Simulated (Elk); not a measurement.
Single-point calculation of AlV

System: AlV (Cmmm, 2 atoms in the cell).
Method: DFT, LDA (Perdew-Wang), all-electron APW+lo, Dirac cores, scalar-relativistic bands; ground state, no spin polarisation (Elk 11.2.3 (patched build)).

The structure derives from a Materials Project entry. It belongs to a series of runs on one base structure; here: rgkmax = 9.0.

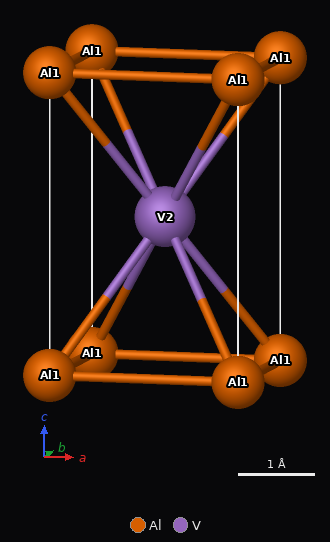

**Figure 1.** The structure (ball-and-stick view of the cell of the calculation, seen slightly off an axis; atoms are numbered from 1 in the order of the input).

Key numbers

| quantity | value |
| --- | --- |
| outcome | converged |
| space group (tolerance 0.01 Å) | Cmmm (65) |
| total energy | −1189.352496 hartree |
| Fermi energy | 0.337385 hartree |
| hardware | 1 thread of Arm Neoverse V2, 24 GiB of memory available, shared host |
| wall time | 42 s |
| peak memory | 0.07 GiB |

Remarks

Settings chosen away from the usual ones: rgkmax = 9.0. Warnings of the run: core states of species 1 leak from the muffin-tin. The run has no spin polarisation, so a magnetic state may lie lower.

Input (elk.in)
```
tasks
  0

xctype
  3

rgkmax
  9.0

gmaxvr
  14.0

lmaxapw
  9

lmaxo
  7

lmaxi
  2

nrmtscf
  1.5

lradstp
  4

nempty
  5

epspot
  1e-06

epsengy
  0.0001

maxscl
  150

swidth
  0.002

sppath
  './'

avec
  3.34136053777 -3.69652554342 0.00000000000
  3.34136053777 3.69652554342 0.00000000000
  0.00000000000 0.00000000000 7.66171895230

atoms
  2
  'Al.in'
  1
  0.000000000000 0.000000000000 0.000000000000   0.000 0.000 0.000
  'V.in'
  1
  0.500000000000 0.500000000000 0.500000000000   0.000 0.000 0.000

ngridk
  10 10 8
```

Command:
```bash
OMP_NUM_THREADS=1 elk
```

Standard output
```
┌─────────────────────────────────┐
│ Elk code version 11.2.3 started │
└─────────────────────────────────┘

┌──────────────────┐
│ Current task : 0 │
└──────────────────┘

Warning(gndstate): core states of species 1 leak from the muffin-tin :   0.8642725759E-03

┌──────────────────┐
│ Elk code stopped │
└──────────────────┘
```

INFO.OUT (set-up, first and last loops)
```
┌─────────────────────────┐
│ Elk code version 11.2.3 │
└─────────────────────────┘

All units are atomic (Hartree, Bohr, etc.)

┌─────────────────────────────────────────────────┐
│ Ground-state run starting from atomic densities │
└─────────────────────────────────────────────────┘

Lattice vectors :
   3.341360538      -3.696525543       0.000000000
   3.341360538       3.696525543       0.000000000
   0.000000000       0.000000000       7.661718952

Reciprocal lattice vectors :
  0.9402136100     -0.8498771662       0.000000000
  0.9402136100      0.8498771662      -0.000000000
  -0.000000000       0.000000000      0.8200751484

Unit cell volume      :    189.2662875
Brillouin zone volume :    1.310588466

Muffin-tin inner radius fraction :   0.1000000000E-01

Nuclei treated as point charges

Species : 1 (Al)
 parameters loaded from : Al.in
 name : aluminium
 nuclear charge    :   -13.00000000
 electronic charge :    13.00000000
 atomic mass :    49184.33496
 muffin-tin radius :    2.100000000
 number of radial points in muffin-tin :    597
 inner part over the whole radius :   0.9122736223E-02
 number on inner part of muffin-tin    :    417
 approximate nuclear radius :   0.5839653600E-04
 number of mesh points to nuclear radius :    195
 atomic positions (lattice), magnetic fields (Cartesian) :
  1 :   0.00000000  0.00000000  0.00000000    0.00000000  0.00000000  0.00000000

Species : 2 (V)
 parameters loaded from : V.in
 name : vanadium
 nuclear charge    :   -23.00000000
 electronic charge :    23.00000000
 atomic mass :    92860.67382
 muffin-tin radius :    2.290000000
 number of radial points in muffin-tin :    749
 inner part over the whole radius :   0.9245976784E-02
 number on inner part of muffin-tin    :    529
 approximate nuclear radius :   0.6897515165E-04
 number of mesh points to nuclear radius :    260
 atomic positions (lattice), magnetic fields (Cartesian) :
  1 :   0.50000000  0.50000000  0.50000000    0.00000000  0.00000000  0.00000000

Total number of atoms per unit cell :    2
Total muffin-tin volume :    89.09552158
 ratio of muffin-tin to unit cell volume :   0.4707416346

Spin treatment :
 spin-unpolarised

Number of Bravais lattice symmetries :    8
Number of crystal symmetries         :    8
Crystal has inversion symmetry
Real symmetric eigensolver will be used

k-point grid :     10    10     8
k-point offset :    0.000000000       0.000000000       0.000000000
k-point set is reduced with full crystal symmetry group
Total number of k-points :      155

Muffin-tin radius times maximum |G+k| :    9.000000000
 using average radius
Maximum |G+k| for APW functions       :    4.100227790
Maximum (1/2)|G+k|²                   :    8.405933967
Maximum |G| for potential and density :    14.00000000
Constant for pseudocharge density :    8
 order of it for each species :   15  15
 order of it for pair densities of each species (exact exchange by exxq0 0: 16) :   15  15
Radial integration step length :    4

G-vector grid sizes :     24    24    35
Number of G-vectors :     8741

Maximum angular momentum used for
 APW functions            :    9
 outer part of muffin-tin :    7
 inner part of muffin-tin :    2

Total nuclear charge    :   -36.00000000
Total core charge       :    14.00000000
Total valence charge    :    22.00000000
Total excess charge     :    0.000000000
Total electronic charge :    36.00000000

Effective Wigner radius, rₛ :    1.078683539

Number of empty states         :     10
Total number of valence states :     22
Total number of core states    :     14

Third-order local-orbitals added for an l without core states : T
Total number of local-orbitals :     38

Exchange-correlation functional :      3     0     0
 Perdew-Wang/Ceperley-Alder, Phys. Rev. B 45, 13244 (1992)
 gradient requirement :    0
 local density approximation (LDA)

Smearing type :    3
 Fermi-Dirac
Smearing width :   0.2000000000E-02
Effective electronic temperature (K) :    631.5500496

Mixing type :    3
 Broyden mixing, J. Phys. A: Math. Gen. 17, L317 (1984)

Kohn-Sham potential initialised from atomic data

┌──────────────────────────────┐
│ Self-consistent loop started │
└──────────────────────────────┘

┌─────────────────┐
│ Loop number : 1 │
└─────────────────┘

Energies :
 Fermi                       :     0.25866319448234
 sum of occupied eigenvalues :     -681.13045024004
 electron kinetic            :      1197.0018265222
 core electron kinetic       :      1052.3596667874
 Coulomb                     :     -2325.5642063926
 Coulomb potential           :     -1797.3612456335
 nuclear-nuclear             :     -212.48963493711
 electron-nuclear            :     -2434.8728505939
 Hartree                     :      321.79827913835
 Madelung                    :     -1426.8835835759
 xc potential                :     -80.771031128745
 exchange                    :     -58.200062015183
 correlation                 :     -2.8984876989269
 electron entropic           :    -0.38098110653883E-03
 total energy                :     -1189.6613105656

Charges :
 core                        :    14.00000000
 valence                     :    22.00000000
 interstitial                :    3.466418630
 muffin-tins (core leakage)
  species : 1 (Al)
   atom 1                    :    11.14748496     (  0.9131997303E-03)
  species : 2 (V)
   atom 1                    :    21.38609641     ( -0.7528411103E-06)
 total in muffin-tins        :    32.53358137
 total calculated charge     :    35.99919506
 total charge                :    36.00000000
 error                       :   0.8049364077E-03

[... loops left out ...]

┌──────────────────┐
│ Loop number : 14 │
└──────────────────┘

Energies :
 Fermi                       :     0.33738517295553
 sum of occupied eigenvalues :     -679.25039064796
 electron kinetic            :      1198.8867056245
 core electron kinetic       :      1052.4655054808
 Coulomb                     :     -2327.0139706322
 Coulomb potential           :     -1797.1678420717
 nuclear-nuclear             :     -212.48963493711
 electron-nuclear            :     -2438.0112440731
 Hartree                     :      323.48690837804
 Madelung                    :     -1428.4300495963
 xc potential                :     -80.969254200771
 exchange                    :     -58.322547148900
 correlation                 :     -2.9022299908583
 electron entropic           :    -0.45425780302106E-03
 total energy                :     -1189.3524964052

Charges :
 core                        :    14.00000000
 valence                     :    22.00000000
 interstitial                :    3.385971714
 muffin-tins (core leakage)
  species : 1 (Al)
   atom 1                    :    11.18900441     (  0.8642725759E-03)
  species : 2 (V)
   atom 1                    :    21.42502387     ( -0.7528553088E-06)
 total in muffin-tins        :    32.61402829
 total calculated charge     :    35.99922705
 total charge                :    36.00000000
 error                       :   0.7729477740E-03

┌──────────────────────────────┐
│ Self-consistent loop stopped │
└──────────────────────────────┘

Warning : core states of species 1 leak from the muffin-tin :   0.8642725759E-03

Wrote STATE.OUT
```

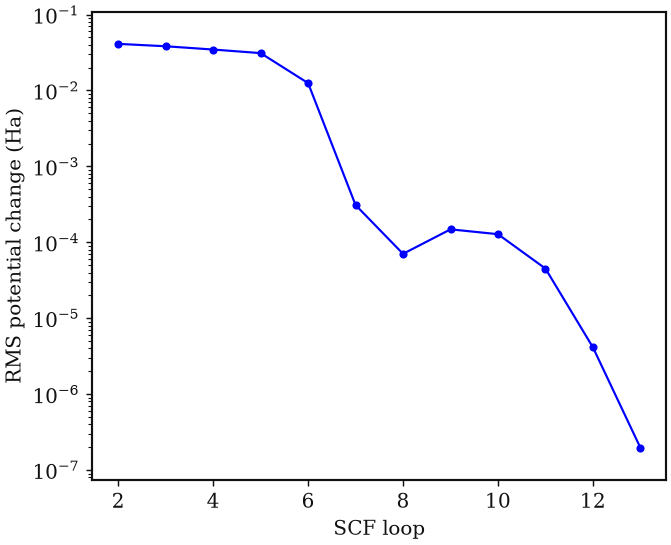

**Figure 2.** Convergence of the self-consistent field: RMS potential change against the SCF loop. The residual comes down, with one marked jump up, by a factor of about 2, at step 9.
